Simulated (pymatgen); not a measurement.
# KTiS₂: X-ray and neutron lines compared

KTiS₂, trigonal, space group R3m (No. 160); a = 3.650 Å and c = 22.115 Å (computed by DFT). Both patterns were computed from this one structure by kinematic theory, for Co Kα radiation (1.7903 Å) and neutrons of 2.52 Å (nuclear scattering alone). The axis d doesn’t depend on the wavelength, so lines of the same planes stand at the same place.

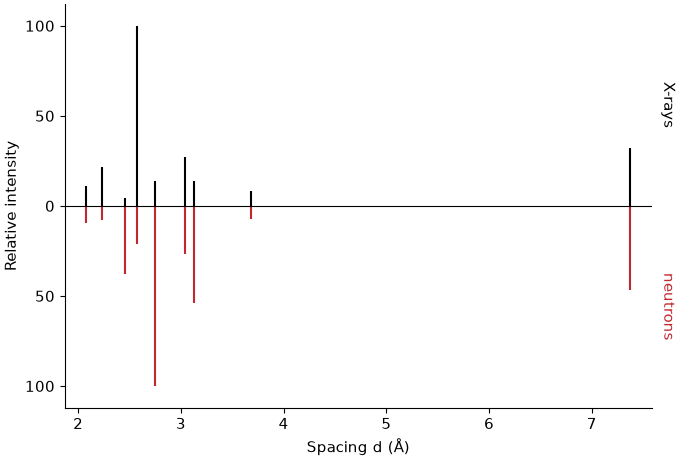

In the range that both cover, (015) (d = 2.572 Å) is the strongest line with X-rays and (104) (d = 2.744 Å) with neutrons. (104) goes from 14 % with X-rays to 100 % with neutrons. (015) goes from 100 % with X-rays to 21 % with neutrons. X-rays scatter from electrons, so Ti with 22 of them outweighs S with 16, and the atoms' scattering falls off towards small d. Neutrons scatter from nuclei, without such a fall-off, and with scattering lengths that have nothing to do with the number of electrons: −3.4 fm for Ti, 3.7 fm for K and 2.8 fm for S. The negative sign of Ti means a phase opposite to that of the other nuclei. The X-ray pattern was computed with B factors of 1.1 to 1.2 Å², the neutron pattern with the atoms at rest. Both patterns are scaled to their strongest line in the range shown; lines under about 2 % are missing. The structure is taken as given: this run doesn't tell whether it is the form that the compound takes at room conditions.

What the underlying runs cost (pymatgen, KTiS2), all on 1 thread of Arm Neoverse V1, shared host:

| run | wall time |
| --- | --- |
| X-ray powder pattern | 1.4 s |
| neutron powder pattern | 1.4 s |
